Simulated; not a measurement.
## GdPd₃: single-point calculation (part 1 of 2)

- system: GdPd₃ (Pm-3m, 4 atoms in the cell)
- method: DFT, PBE, PAW with the program's default frozen-core files, scalar-relativistic, spin-polarised

The structure derives from an entry of the Crystallography Open Database. It belongs to a series of runs on one base structure; here: total moment held at 4.21 μB, PAW files. Figures and captions count atoms from 1; the log counts them from 0 in places.

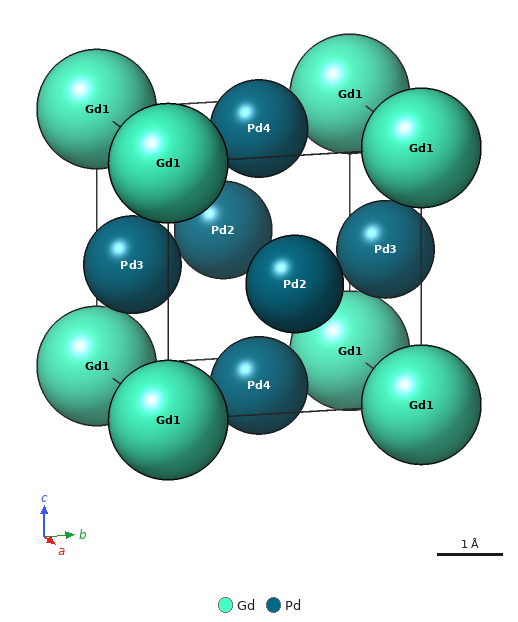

The input geometry (spheres-only view of the cell of the calculation, seen slightly off an axis; atoms are numbered from 1 in the order of the input).

## Input file
```yaml
crystal:
  lattice:
    - [4.08, 0.0, 0.0]
    - [0.0, 4.08, 0.0]
    - [0.0, 0.0, 4.08]
  atoms:
    - { symbol: Gd, position: [0.0, 0.0, 0.0], spin: 4.21 }
    - { symbol: Pd, position: [0.0, 0.5, 0.5] }
    - { symbol: Pd, position: [0.5, 0.0, 0.5] }
    - { symbol: Pd, position: [0.5, 0.5, 0.0] }
magnetization:
  spin_polarized: true
  initial_magnetization: 4.21
  spin_locking: { lock_magnetization: hard }
kpoints:
  mp_grid: { grid: [8, 8, 8] }
scf:
  occupations: { method: fermi_dirac, width: 0.05 }
hamiltonian:
  xc: pbe
  pseudopotentials: { kind: paw }
output:
  forces: true
  stress: true
  eigenvalues: true
  write_density: true
  write_potential: true
  elf: true
  volumetric_format: npy
```

Run as:
```bash
dft run input.yaml --threads 2 --pin off --max-ram 6144MiB --backend cpu --events-out ev --progress --plain --runs-dir out
```

## What the program printed
```
Warning: where an SCF of this run starts from atoms to list the orders of its open shells, Gd (site 0, from 0) starts with 6.64 μB on its 4f shell, in the place of the 4.21 μB that the deck gives it: an open f shell starts with all that it can hold by Hund's first rule. To start from spheres of the given moment, type scf.initial_density.shell_occupations: []
Warning: output.stress: scf.convergence.dr2_threshold = 1e-7 eV (the SCF's general default) is looser than the 4e-10 eV advised for a printed stress (1e-10 eV for each atom of the cell: 4). What an SCF threshold leaves in a stress goes as its square root, and in the free energy as the threshold itself, and one threshold admits the most on a small cell: of the crystals measured, under no hybrid functional and no lock of the moments, on runs that ended without the residual-converged pass, on stresses that held no estimate of that error, the worst erred by over 100 MPa in a component at 1e-7 eV an atom and by under 5 at 1e-10. Set scf.convergence.dr2_threshold to 4e-10 eV or tighter. The threshold is an SCF's pass mark: one that does not reach it within its budget of iterations ends unconverged, or closes short of it on a stop that the run arms, and scf.convergence.dr2_threshold's page says what that costs each kind of run
Engine: dft, aarch64-unknown-linux-gnu
Pseudopotentials: kind: paw
Pseudopotential: Gd, paw, valence charge 18, recommended cutoff 420 eV (normal), Gd.paw
Pseudopotential: Pd, paw, valence charge 18, recommended cutoff 420 eV (normal), Pd.paw
Functional definition: PBE
  parameter kappa = 0.804
  parameter beta = 0.06672455060314922
  exchange = pbe_x(kappa = kappa, mu = beta*pi^2/3)
  correlation = pbe_c(beta = beta)
Crystal: 4 atoms, lattice volume = 67.917 Å³
Basis set: ecut = 420 eV, 1357 PW (Γ), exchange–correlation on 60×60×60 points (8 copies of the dense FFT grid, shifted against one another)
Bands: 46, of which v1, the nominal top of the filled ones, is band 36 counted from 1 (35 counted from 0)
Symmetry: 48 space group operations
Space group: Pm-3m (ITA 221), of the structure as read, at distance tolerance 4.1e-5 Å
Magnetic group: BNS 221.92 (UNI 1594), of the structure as read, at distance tolerance 4.1e-5 Å
k-points: 35 of 512
Non-local potential: Gd, projectors of the file, l = 0: 3, l = 1: 2, l = 2: 2, l = 3: 3
Non-local potential: Pd, projectors of the file, l = 0: 2, l = 1: 2, l = 2: 2, l = 3: 1
PAW form: soft (Blöchl's): semilocal exchange-correlation on the pseudo side does not see the compensation charge
PAW one-centre angular grid: Gd, 590 points (default); XC on 64 Gauss nodes
PAW one-centre angular grid: Pd, 590 points (default); XC on 64 Gauss nodes
Initial density: superposition of atomic densities (chi_scale 0.1, normalization cell, long waves kept (reshape's long-wave potential 0.00 eV rms))
Starting moments: Σ|m| = 4.21 μB on 1 of 4 sites
Initial wavefunctions: pseudopotential atomic-orbital guess
Functional: x = pbe(κ = 0.804, μ = 0.2195149727645171), c = pbe(β = 0.06672455060314922)
SCF iter   1: F=—  HF=-30269.619046 eV  |F-HF|=—  |Δ(HF+E_count)|=         —  Δρ=2.03e-1 (↑2.03e-1 ↓1.44e-1)  dr2=1.38e2  dr2_m=8.27e-1  M=4.210 μB ∫|m|=8.648 μB  β_m=0.30  ethr=3.10e-3  ⟨swp⟩=5.7  Hψ=10748  notcnv=0
preconditioner: auto → Kerker (q_TF=auto, 2.755 Å⁻¹)  [metal: Δε(μ)=0.004 eV  Ē_g=7.659 eV  σ=0.050 eV  W_gap=0.02  n_scr=26 (ndim 8)  ℏωp=30.6 eV  f_vac=0.000  D(μ)=9.23/eV (n_scr^D=146)]
spin=Collinear: Kerker preconditioning applied to the charge; magnetization (m = ρ↑ − ρ↓) channel mixes plain (no charge-response kernel on spin).
SCF iter   2: F=—  HF=-30253.341290 eV  |F-HF|=—  |Δ(HF+E_count)|=    1.63e1  Δρ=6.93e-2 (↑6.93e-2 ↓3.93e-2)  dr2=1.32e1  dr2_m=3.33e-1  M=4.210 μB ∫|m|=8.512 μB  β_m=0.36  ethr=3.10e-3  ⟨swp⟩=3.9  Hψ=7536  notcnv=0  defer=37
SCF iter   3: F=—  HF=-30251.396724 eV  |F-HF|=—  |Δ(HF+E_count)|=    1.94e0  Δρ=2.33e-2 (↑2.33e-2 ↓2.15e-2)  dr2=1.55e0  dr2_m=7.34e-2  M=4.210 μB ∫|m|=8.504 μB  β_m=0.45  ethr=3.10e-3  ⟨swp⟩=2.5  Hψ=5848  notcnv=0  defer=55
SCF iter   4: F=—  HF=-30251.201512 eV  |F-HF|=—  |Δ(HF+E_count)|=   1.95e-1  Δρ=1.04e-2 (↑9.24e-3 ↓1.04e-2)  dr2=2.49e-1  dr2_m=8.67e-3  M=4.210 μB ∫|m|=8.551 μB  β_m=0.58  ethr=2.15e-3  ⟨swp⟩=2.2  Hψ=4142  notcnv=0  defer=60
SCF iter   5: F=—  HF=-30251.196673 eV  |F-HF|=—  |Δ(HF+E_count)|=         —  Δρ=6.54e-3 (↑2.53e-3 ↓6.54e-3)  dr2=2.36e-2  dr2_m=9.14e-3  M=4.210 μB ∫|m|=8.663 μB  β_m=0.58  ethr=3.46e-4  ⟨swp⟩=2.8  Hψ=5894  notcnv=0  defer=61
Mixer restart at iter 5: flushing history
SCF iter   6: F=—  HF=-30251.232448 eV  |F-HF|=—  |Δ(HF+E_count)|=   3.58e-2  Δρ=6.98e-3 (↑1.52e-3 ↓6.98e-3)  dr2=2.99e-2  dr2_m=7.75e-3  M=4.210 μB ∫|m|=8.724 μB  β_m=0.79  ethr=3.28e-5  ⟨swp⟩=2.0  Hψ=4637  notcnv=0  defer=59
SCF iter   7: F=—  HF=-30251.280241 eV  |F-HF|=—  |Δ(HF+E_count)|=   4.78e-2  Δρ=5.56e-3 (↑1.33e-3 ↓5.56e-3)  dr2=1.59e-2  dr2_m=6.74e-3  M=4.210 μB ∫|m|=8.792 μB  β_m=0.38  ethr=3.28e-5  ⟨swp⟩=2.2  Hψ=5559  notcnv=0  defer=60
SCF iter   8: F=—  HF=-30251.298503 eV  |F-HF|=—  |Δ(HF+E_count)|=   1.83e-2  Δρ=4.32e-3 (↑7.33e-4 ↓4.32e-3)  dr2=1.35e-2  dr2_m=3.38e-3  M=4.210 μB ∫|m|=8.843 μB  β_m=0.94  ethr=2.21e-5  ⟨swp⟩=2.0  Hψ=5354  notcnv=0  defer=60
SCF iter   9: F=—  HF=-30251.312346 eV  |F-HF|=—  |Δ(HF+E_count)|=   1.38e-2  Δρ=7.38e-4 (↑7.38e-4 ↓7.22e-4)  dr2=9.49e-4  dr2_m=7.70e-6  M=4.210 μB ∫|m|=8.922 μB  β_m=0.84  ethr=1.88e-5  ⟨swp⟩=2.3  Hψ=5660  notcnv=0  defer=60
SCF iter  10: F=—  HF=-30251.311976 eV  |F-HF|=—  |Δ(HF+E_count)|=   3.70e-4  Δρ=1.53e-4 (↑1.37e-4 ↓1.53e-4)  dr2=5.43e-5  dr2_m=1.76e-6  M=4.210 μB ∫|m|=8.917 μB  β_m=0.92  ethr=1.32e-6  ⟨swp⟩=2.1  Hψ=6009  notcnv=0  defer=60
SCF iter  11: F=—  HF=-30251.311980 eV  |F-HF|=—  |Δ(HF+E_count)|=   3.62e-6  Δρ=4.96e-5 (↑4.25e-5 ↓4.96e-5)  dr2=4.41e-6  dr2_m=1.31e-7  M=4.210 μB ∫|m|=8.918 μB  β_m=0.96  ethr=7.54e-8  ⟨swp⟩=2.0  Hψ=5164  notcnv=0  defer=60
SCF iter  12: F=—  HF=-30253.179347 eV  |F-HF|=—  |Δ(HF+E_count)|=         —  Δρ=8.64e-2 (↑8.64e-2 ↓8.24e-2)  dr2=1.72e-2  dr2_m=4.42e0  M=4.210 μB ∫|m|=7.187 μB  β_m=1.00  ethr=6.12e-9  ⟨swp⟩=2.0  Hψ=5167  notcnv=0  defer=60
Mixer restart at iter 12: flushing history
SCF iter  13: F=—  HF=-30251.618266 eV  |F-HF|=—  |Δ(HF+E_count)|=    1.56e0  Δρ=8.28e-2 (↑8.28e-2 ↓7.33e-2)  dr2=5.53e-2  dr2_m=3.79e0  M=4.210 μB ∫|m|=8.730 μB  β_m=0.96  ethr=6.94e-5  ⟨swp⟩=2.9  Hψ=7018  notcnv=0  defer=60
SCF iter  14: F=—  HF=-30251.341402 eV  |F-HF|=—  |Δ(HF+E_count)|=   2.77e-1  Δρ=1.06e-2 (↑7.14e-3 ↓1.06e-2)  dr2=6.00e-2  dr2_m=3.47e-2  M=4.210 μB ∫|m|=8.853 μB  β_m=0.97  ethr=6.94e-5  ⟨swp⟩=3.7  Hψ=7280  notcnv=0  defer=60
SCF iter  15: F=—  HF=-30251.426864 eV  |F-HF|=—  |Δ(HF+E_count)|=   8.55e-2  Δρ=9.92e-3 (↑9.92e-3 ↓4.08e-3)  dr2=1.05e-1  dr2_m=6.77e-3  M=4.210 μB ∫|m|=8.879 μB  β_m=0.71  ethr=6.94e-5  ⟨swp⟩=3.2  Hψ=7123  notcnv=0  defer=60
SCF iter  16: F=—  HF=-30251.309935 eV  |F-HF|=—  |Δ(HF+E_count)|=   1.17e-1  Δρ=1.39e-3 (↑1.39e-3 ↓1.32e-3)  dr2=5.40e-4  dr2_m=1.02e-3  M=4.210 μB ∫|m|=8.889 μB  β_m=0.86  ethr=6.94e-5  ⟨swp⟩=3.2  Hψ=6127  notcnv=0  defer=60
SCF iter  17: F=—  HF=-30251.311666 eV  |F-HF|=—  |Δ(HF+E_count)|=   1.73e-3  Δρ=5.90e-4 (↑2.99e-4 ↓5.90e-4)  dr2=6.64e-4  dr2_m=1.81e-5  M=4.210 μB ∫|m|=8.908 μB  β_m=0.93  ethr=7.50e-7  ⟨swp⟩=2.0  Hψ=5332  notcnv=0  defer=60
SCF iter  18: F=—  HF=-30251.311929 eV  |F-HF|=—  |Δ(HF+E_count)|=   2.63e-4  Δρ=2.84e-4 (↑2.84e-4 ↓1.27e-4)  dr2=1.98e-5  dr2_m=2.25e-5  M=4.210 μB ∫|m|=8.922 μB  β_m=0.96  ethr=7.50e-7  ⟨swp⟩=2.2  Hψ=5220  notcnv=0  defer=61
SCF iter  19: F=—  HF=-30251.311981 eV  |F-HF|=—  |Δ(HF+E_count)|=   5.24e-5  Δρ=5.31e-5 (↑5.31e-5 ↓2.87e-5)  dr2=4.79e-6  dr2_m=2.30e-7  M=4.210 μB ∫|m|=8.919 μB  β_m=0.98  ethr=2.75e-8  ⟨swp⟩=2.0  Hψ=5146  notcnv=0  defer=60
SCF iter  20: F=—  HF=-30251.311982 eV  |F-HF|=—  |Δ(HF+E_count)|=         —  Δρ=2.73e-5 (↑2.51e-5 ↓2.73e-5)  dr2=1.13e-6  dr2_m=6.71e-8  M=4.210 μB ∫|m|=8.918 μB  ethr=6.65e-9  ⟨swp⟩=2.1  Hψ=5529  notcnv=0  defer=60
Mixer restart at iter 20: flushing history
SCF iter  21: F=—  HF=-30251.311981 eV  |F-HF|=—  |Δ(HF+E_count)|=         —  Δρ=1.04e-5 (↑1.04e-5 ↓9.27e-6)  dr2=2.12e-7  dr2_m=1.92e-8  M=4.210 μB ∫|m|=8.918 μB  β_m=0.98  ethr=6.12e-9  ⟨swp⟩=5.0  Hψ=7241  notcnv=0  defer=50
SCF iter  22: F=—  HF=-30251.311982 eV  |F-HF|=—  |Δ(HF+E_count)|=   1.00e-7  Δρ=8.64e-6 (↑4.48e-6 ↓8.64e-6)  dr2=1.05e-7  dr2_m=8.79e-9  M=4.210 μB ∫|m|=8.918 μB  β_m=0.99  ethr=2.94e-10  ⟨swp⟩=2.1  Hψ=5119  notcnv=0  defer=48
SCF iter  23: F=—  HF=-30251.311982 eV  |F-HF|=—  |Δ(HF+E_count)|=   8.75e-8  Δρ=4.90e-6 (↑3.70e-6 ↓4.90e-6)  dr2=2.06e-8  dr2_m=8.69e-9  M=4.210 μB ∫|m|=8.918 μB  β_m=1.00  ethr=1.46e-10  ⟨swp⟩=2.0  Hψ=5111  notcnv=0  defer=48
SCF iter  24: F=—  HF=-30251.311982 eV  |F-HF|=—  |Δ(HF+E_count)|=   1.51e-8  Δρ=3.91e-6 (↑2.27e-6 ↓3.91e-6)  dr2=3.41e-8  dr2_m=4.99e-10  M=4.210 μB ∫|m|=8.918 μB  β_m=0.94  ethr=2.86e-11  ⟨swp⟩=2.0  Hψ=5137  notcnv=0  defer=48
SCF iter  25: F=-30251.311982 eV  HF=-30251.311982 eV  |F-HF|=1.45e-8  |Δ(HF+E_count)|=   3.66e-9  Δρ=2.84e-6 (↑1.50e-6 ↓2.84e-6)  dr2=1.41e-8  dr2_m=7.18e-10  M=4.210 μB ∫|m|=8.918 μB  ethr=2.86e-11  ⟨swp⟩=8.5  Hψ=20773  notcnv=0
SCF 1 converged in 25 iterations: F = -30251.311982 eV  dr2 = 1.41e-8
  greatest PAW one-centre occupation: 0.999 electrons in one spin orbital (limit 2), on the Gd atom at site 0 (counted from 0), in its partial waves of l = 0
Initial density: read from a saved state, or passed on in memory by an earlier SCF of this step, an earlier step, the calling program or the single point that the run made first
Starting moments: Σ|m| = 4.21 μB on 1 of 4 sites; this step starts from the density that it was given
Initial wavefunctions: those read from a saved state, or passed on in memory by an earlier step or the calling program
iter 1 solved again at ethr=1.95e-11 eV; its pass at ethr=1.39e-6 eV (dr2=1.41e-8 eV) is discarded
```

Timing: the run behind this (4 atoms in its input) took 40 s (wall time) on 2 threads of Arm Neoverse V1, with a peak memory of 0.85 GiB. The host was shared, and the program was a development build.
